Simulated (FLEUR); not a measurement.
# Magnetic state of MnSb from several starts

Wanted: the moments of MnSb and the energy of each order that was tried.

Program: FLEUR MaX-R8.1. Level of theory: PBEsol; all-electron FLAPW, Dirac cores, scalar-relativistic bands. Results are calculated unless marked as measured.

**1. Set-up**

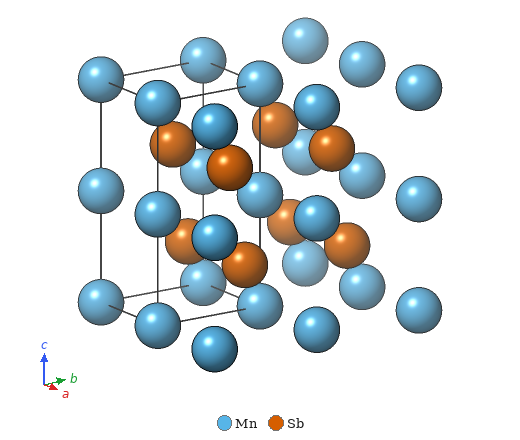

Start, viewed slightly off an axis; manganese blue, antimony orange. 2×2×1 cells are drawn. Some periodic images of atoms are drawn too.

**2. Order 1, typed as ferro ++**

The parallel start comes first: it shows whether parallel moments hold.

inpgen writes inp.xml from crystal.txt; cutoffs, mixing, functional, smearing and local orbitals are then set in the file. The k list default-1 (kpts.xml, not shown) is a Γ-centred 8×8×8 mesh; where the ranks do not divide the number of points, some are split in two of half the weight.

inp.xml

```
<?xml version="1.0" encoding="UTF-8" standalone="no"?>
<fleurInput fleurInputVersion="0.39">
   <comment>
      MnSb
   </comment>
   <calculationSetup>
      <cutoffs Kmax="3.6" Gmax="10.8" GmaxXC="10.8" numbands="0"/>
      <scfLoop itmax="90" minDistance="0.00002" maxIterBroyd="15" imix="Anderson" alpha="0.05" precondParam="0.0" spinf="2.0" sdNocoIR="T"/>
      <coreElectrons ctail="T" frcor="F" kcrel="1" coretail_lmax="0"/>
      <xcFunctional name="PBEs" relativisticCorrections="F"/>
      <magnetism jspins="2"/>
      <soc l_soc="F" theta="0.0" phi="0.0" spav="F"/>
      <expertModes spex="0" secvar="F"/>
      <geometryOptimization l_f="F" forcealpha="1.0" forcemix="BFGS" epsdisp="0.00001" epsforce="0.00001"/>
      <ldaU l_linMix="F" mixParam="0.05" spinf="1.0"/>
   </calculationSetup>
   <cell>
      <bzIntegration valenceElectrons="60.0" mode="hist" fermiSmearingEnergy="0.00183747">
         <kPointListSelection listName="default-1"/>
         <xi:include xmlns:xi="http://www.w3.org/2001/XInclude" href="kpts.xml"> </xi:include>
      </bzIntegration>
      <xi:include xmlns:xi="http://www.w3.org/2001/XInclude" href="sym.xml"> </xi:include>
      <bulkLattice scale="1.0">
         <bravaisMatrix>
            <row-1>    7.8234661558817935     0.0000000000000000     0.0000000000000000</row-1>
            <row-2>   -3.9117330779408968     6.7753204366510653     0.0000000000000000</row-2>
            <row-3>    0.0000000000000000     0.0000000000000000    10.9415142614339995</row-3>
         </bravaisMatrix>
      </bulkLattice>
   </cell>
   <atomSpecies>
      <species name="Manganese 3.500" element="Mn" atomicNumber="25">
         <mtSphere radius="2.57" gridPoints="849" logIncrement="0.014"/>
         <atomicCutoffs lmax="10" lnonsphr="8"/>
         <electronConfig flipSpins="F">
            <coreConfig>(1s1/2) (2s1/2) (2p1/2) (2p3/2)</coreConfig>
            <valenceConfig>(3s1/2) (3p1/2) (3p3/2) (4s1/2) (3d3/2) (3d5/2)</valenceConfig>
            <stateOccupation state="(3d3/2)" spinUp="1.25" spinDown="0.75"/>
            <stateOccupation state="(3d5/2)" spinUp="3.0" spinDown="0.0"/>
         </electronConfig>
         <energyParameters s="4" p="4" d="3" f="4"/>
         <lo type="SCLO" l="0" n="3" eDeriv="0"/>
         <lo type="SCLO" l="1" n="3" eDeriv="0"/>
      </species>
      <species name="Antimony (Sb)" element="Sb" atomicNumber="51">
         <mtSphere radius="2.57" gridPoints="849" logIncrement="0.015"/>
         <atomicCutoffs lmax="10" lnonsphr="8"/>
         <electronConfig flipSpins="F">
            <coreConfig>(1s1/2) (2s1/2) (2p1/2) (2p3/2) (3s1/2) (3p1/2) (3p3/2) (4s1/2) (3d3/2) (3d5/2) (4p1/2) (4p3/2)</coreConfig>
            <valenceConfig>(5s1/2) (4d3/2) (4d5/2) (5p1/2) (5p3/2)</valenceConfig>
            <stateOccupation state="(5p1/2)" spinUp="0.500000" spinDown="0.500000"/>
            <stateOccupation state="(5p3/2)" spinUp="1.000000" spinDown="1.000000"/>
         </electronConfig>
         <energyParameters s="5" p="5" d="5" f="4"/>
         <lo type="SCLO" l="2" n="4" eDeriv="0"/>
      </species>
   </atomSpecies>
   <atomGroups>
      <atomGroup species="Manganese 3.500">
         <relPos label="                   1">.0000000000 .0000000000 .0000000000</relPos>
         <relPos label="                   2">.0000000000 .0000000000 1.000/2.000</relPos>
         <force calculate="T" relaxXYZ="TTT"/>
      </atomGroup>
      <atomGroup species="Antimony (Sb)">
         <relPos label="                   3">1.000/3.000 -1.000/3.000 1.000/4.000</relPos>
         <relPos label="                   4">-1.000/3.000 1.000/3.000 -1.000/4.000</relPos>
         <force calculate="T" relaxXYZ="TTT"/>
      </atomGroup>
   </atomGroups>
   <output dos="F" band="F" slice="F">
      <bandDOS minEnergy="-.5*Htr" maxEnergy="0.5*Htr" sigma="0.015" storeEVData="T"/>
      <plotting iplot="0" polar="F">
         <plot TwoD="T" vec1="  1.0  0.0  0.0" vec2="  0.0  1.0  0.0" vec3="  0.0  0.0  1.0" zero="  0.0  0.0  0.0" file="plot"/>
      </plotting>
      <moessbauerParams electricFieldGradient="F" isomerShift="T" coreHyperfine="T" valenceHyperfine="T"/>
   </output>
</fleurInput>
```

crystal.txt

```
MnSb
&input film=F cartesian=F /
4.14000000002  0.00000000000  0.00000000000
-2.07000000001  3.58534517169  0.00000000000
0.00000000000  0.00000000000  5.79000000000
1.8897261246
1.0 1.0 1.0

4
25 0.00000000000  0.00000000000  0.00000000000 : 3.500
25 0.00000000000  0.00000000000  0.50000000000 : 3.500
51 0.33333333333  0.66666666667  0.25000000000
51 0.66666666667  0.33333333333  0.75000000000

&kpt div1=8 div2=8 div3=8 gamma=T /
```

The run is started by

```
> OMP_NUM_THREADS=1 inpgen -f crystal.txt > inpgen.log  # inp.xml is then edited as shown
> OMP_NUM_THREADS=1 mpirun -n 4 fleur_MPI > fleur.log
```

The program printed:

```text
Welcome to FLEUR        (www.flapw.de)
      MaX-Release 8.1          (www.max-centre.eu)

 ========== k-point set info ==========
 Selected k-point list: default-1
 k-point list type: mesh
 0 x 0 x 0
 Number of k points: 52

 ------------Calculation Setup---------------------------
 Number of MPI-tasks      :            4
 Number of PE/node        :            4
 Number of OMP-threads    :            1
 k-points in parallel     :            4
 pe's per k-point         :            1
 No of k-point loops      :           13
 Eigenvalue solver        :       lapack
 Number of basis functions:          510
 Approximate size of matrices (H+S) per k-point:         0.004 GB
 --------------------------------------------------------
 [... lines of the core solver left out ...]
 Iteration:     1   Distance:       8.55373519 me/bohr^3
 [... lines of the core solver left out ...]
 Iteration:     2   Distance:       6.08599310 me/bohr^3
 [... lines of the core solver left out ...]
 Iteration:     3   Distance:       4.27237885 me/bohr^3
 [... lines of the core solver left out ...]
[... rest left out ...]

--- out.xml (last complete iteration) ---
<iteration numberForCurrentRun="   20" overallNumber="   20">
         <energyParameters units="Htr">
            <atomicEP atomType="1" spin="1" branch="4s" branchLowest="-2.69" branchHighest="1.31" value="0.1505148743"/>
            <atomicEP atomType="1" spin="1" branch="4p" branchLowest="-1.53" branchHighest="1.80" value="0.2850521632"/>
            <atomicEP atomType="1" spin="1" branch="3d" branchLowest="-9.99" branchHighest="0.28" value="0.1892307477"/>
            <atomicEP atomType="1" spin="1" branch="4f" branchLowest="-9.99" branchHighest="2.80" value="0.5982144077"/>
            <loAtomicEP atomType="1" spin="1" branch="3s" branchLowest="-26.80" branchHighest="-2.69" value="-2.6887307147"/>
            <loAtomicEP atomType="1" spin="1" branch="3p" branchLowest="-22.63" branchHighest="-1.53" value="-1.5453160417"/>
            <atomicEP atomType="2" spin="1" branch="5s" branchLowest="-5.00" branchHighest="0.60" value="-0.0770447384"/>
            <atomicEP atomType="2" spin="1" branch="5p" branchLowest="-3.27" branchHighest="1.25" value="0.1687490593"/>
            <atomicEP atomType="2" spin="1" branch="5d" branchLowest="-0.75" branchHighest="2.41" value="0.3844193804"/>
            <atomicEP atomType="2" spin="1" branch="4f" branchLowest="-9.99" branchHighest="1.74" value="0.5359977900"/>
            <loAtomicEP atomType="2" spin="1" branch="4d" branchLowest="-18.48" branchHighest="-0.75" value="-0.7723191655"/>
            <atomicEP atomType="1" spin="2" branch="4s" branchLowest="-2.55" branchHighest="1.41" value="0.1797091708"/>
            <atomicEP atomType="1" spin="2" branch="4p" branchLowest="-1.40" branchHighest="1.90" value="0.3059774734"/>
            <atomicEP atomType="1" spin="2" branch="3d" branchLowest="-9.99" branchHighest="0.41" value="0.2928801357"/>
            <atomicEP atomType="1" spin="2" branch="4f" branchLowest="-9.99" branchHighest="2.90" value="0.6123211234"/>
            <loAtomicEP atomType="1" spin="2" branch="3s" branchLowest="-26.75" branchHighest="-2.55" value="-2.5566912172"/>
            <loAtomicEP atomType="1" spin="2" branch="3p" branchLowest="-22.59" branchHighest="-1.40" value="-1.4156525443"/>
            <atomicEP atomType="2" spin="2" branch="5s" branchLowest="-5.00" branchHighest="0.60" value="-0.0859425260"/>
            <atomicEP atomType="2" spin="2" branch="5p" branchLowest="-3.27" branchHighest="1.25" value="0.1582176152"/>
            <atomicEP atomType="2" spin="2" branch="5d" branchLowest="-0.75" branchHighest="2.40" value="0.3732551351"/>
            <atomicEP atomType="2" spin="2" branch="4f" branchLowest="-9.99" branchHighest="1.74" value="0.5247242362"/>
            <loAtomicEP atomType="2" spin="2" branch="4d" branchLowest="-18.48" branchHighest="-0.75" value="-0.7733795994"/>
         </energyParameters>
         <bandgap value="0.0039089832" units="eV"/>
         <sumValenceSingleParticleEnergies value="-40.3734508091" units="Htr"/>
         <FermiEnergy value="0.2801045282" units="Htr"/>
         <valenceDensity>
            <mtCharges spin="1">
               <mtCharge atomType="1" total="8.7892328" s="1.2206279" p="3.2169648" d="4.3381850" f="0.0110063"/>
               <mtCharge atomType="2" total="6.4235016" s="0.6678483" p="0.7240440" d="5.0151280" f="0.0130355"/>
            </mtCharges>
            <mtCharges spin="2">
               <mtCharge atomType="1" total="5.3206836" s="1.1734885" p="3.1883369" d="0.9456105" f="0.0107295"/>
               <mtCharge atomType="2" total="6.5657835" s="0.6573498" p="0.8993929" d="5.0017958" f="0.0059450"/>
            </mtCharges>
            <spinDependentCharge spin="1" total="33.3412959" interstitial="2.9158270" mtSpheres="30.4254689"/>
            <spinDependentCharge spin="2" total="26.6587041" interstitial="2.8857701" mtSpheres="23.7729340"/>
            <totalCharge value="60.0000000000"/>
         </valenceDensity>
         <allElectronCharges>
            <spinDependentCharge spin="1" total="79.3413042" interstitial="2.9167370" mtSpheres="76.4245673"/>
            <spinDependentCharge spin="2" total="72.6586957" interstitial="2.8866897" mtSpheres="69.7720060"/>
            <totalCharge value="151.9999999726"/>
         </allElectronCharges>
         <magneticMomentsInMTSpheres units="muBohr">
            <globalMagMoment atomType="1" vec="0.00000   0.00000   3.46856"/>
            <localMagMoment atomType="1" vec="0.00000   0.00000   3.46856"/>
            <globalMagMoment atomType="2" vec="0.00000   0.00000  -0.14228"/>
            <localMagMoment atomType="2" vec="0.00000   0.00000  -0.14228"/>
         </magneticMomentsInMTSpheres>
         <moessbauerParams unitsHFF="kG" unitsIS="e/bohr^3" unitsEFG="Htr/bohr^2">
            <coreHyperfineField atomType="1" hffTotal="-715.27885" isTotal="13018.97226">
               <shell n="1" l="0" hff="-10.25514" isomerShift="11911.63560"/>
               <shell n="2" l="0" hff="-706.78930" isomerShift="1101.82614"/>
               <shell n="2" l="1" hff="1.76559" isomerShift="5.51052"/>
            </coreHyperfineField>
            <coreHyperfineField atomType="2" hffTotal="0.89481" isTotal="212363.25407">
               <shell n="1" l="0" hff="9.78447" isomerShift="184702.85147"/>
               <shell n="2" l="0" hff="-3.43854" isomerShift="21815.14710"/>
               <shell n="2" l="1" hff="0.18043" isomerShift="549.65327"/>
               <shell n="3" l="0" hff="-1.08148" isomerShift="4273.51779"/>
               <shell n="3" l="1" hff="0.01836" isomerShift="116.55903"/>
               <shell n="4" l="0" hff="-4.99516" isomerShift="883.21766"/>
               <shell n="3" l="2" hff="0.00041" isomerShift="0.00002"/>
               <shell n="4" l="1" hff="0.42634" isomerShift="22.30772"/>
            </coreHyperfineField>
            <isomerShift atomType="1" nucleusRadius="0.0000898" averageDensity="13181.41169"/>
            <isomerShift atomType="2" nucleusRadius="0.0001171" averageDensity="212452.71470"/>
         </moessbauerParams>
         <totalEnergy value="   -15276.7581885824" units="Htr">
            <sumOfEigenvalues value="    -9189.5613033850">
               <coreElectrons value="-9149.1878525759"/>
               <valenceElectrons value="-40.3734508091"/>
            </sumOfEigenvalues>
            <densityCoulombPotentialIntegral value="-24634.0493342988"/>
            <densityEffectivePotentialIntegral value="-25209.7086665277"/>
            <chargeDenXCDenIntegral value="-438.2355372018"/>
            <FockExchangeEnergyValence value="0.0000000000"/>
            <FockExchangeEnergyCore value="0.0000000000"/>
            <atomTypeDependentContributions atomType="1">
               <electronNucleiInteractionDifferentMTs value="2762.9592721376"/>
               <MadelungTerm value="-15.5714758591"/>
            </atomTypeDependentContributions>
            <atomTypeDependentContributions atomType="2">
               <electronNucleiInteractionDifferentMTs value="15711.7023517625"/>
               <MadelungTerm value="-51.4122476147"/>
            </atomTypeDependentContributions>
            <tkbTimesEntropy value="0.0006691833"/>
            <freeEnergy value="-15276.7588577657"/>
            <extrapolationTo0K value="-15276.7585231741"/>
         </totalEnergy>
         <densityConvergence units="me/bohr^3">
            <chargeDensity spin="1" distance="0.0000079624"/>
            <chargeDensity spin="2" distance="0.0000107079"/>
            <overallChargeDensity distance="0.0000128150"/>
            <spinDensity distance="0.0000138526"/>
         </densityConvergence>
      </iteration>
```

Elapsed: 59 s, on 4 MPI ranks of Intel Xeon Platinum 8488C (Sapphire Rapids), shared host; peak memory 0.32 GiB.

Spin moment in the muffin-tin sphere by atom:

```csv
atom,spin moment in the muffin-tin sphere (μB)
Mn1,3.47
Mn2,3.47
Sb3,-0.14
Sb4,-0.14
```

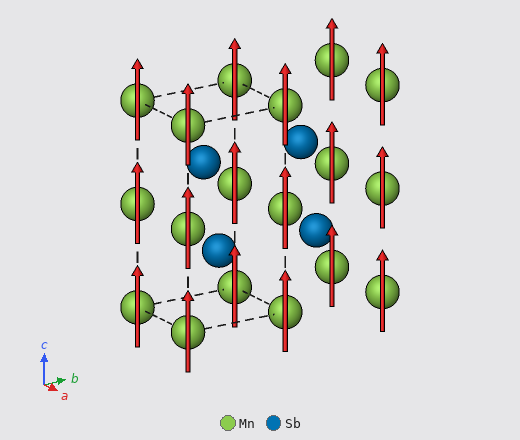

Spin moment in the muffin-tin sphere as arrows, the longest 3.47 μB. Up and down stand for the sign. Arrows give size and sign along the axis of quantisation, drawn up and down the page. 1×2×1 cells are drawn. Some periodic images of atoms are drawn too.

This step gave:

```yaml
free_energy: -415701.7859 eV
program_s_band_gap_on_this_mesh_in_a_metal_only_a_level_spacing: 0.003909 eV
magnetization: 6.683 μB
final_state: ferromagnetic, with opposed induced moments
```

After 20 cycles the largest moment stands at 3.47 μB.

[end of part 1 of 3]

[Logs and program files are shortened in this print: banners, set-up blocks, solver, clock and traceback lines can be left out without a mark of their own.]

[Logs are printed without paths, hosts, clocks, repeated set-up lines and the standing remarks that a program may print on its own settings, such as how far it seeks lower states.]

[Hosts, paths, dates, database ids (printed as entryN), source tags and the programs' standing remarks are cut or masked in the printed files.]

[Where a cell is said to come from a database of computed structures, the database is the Materials Project.]
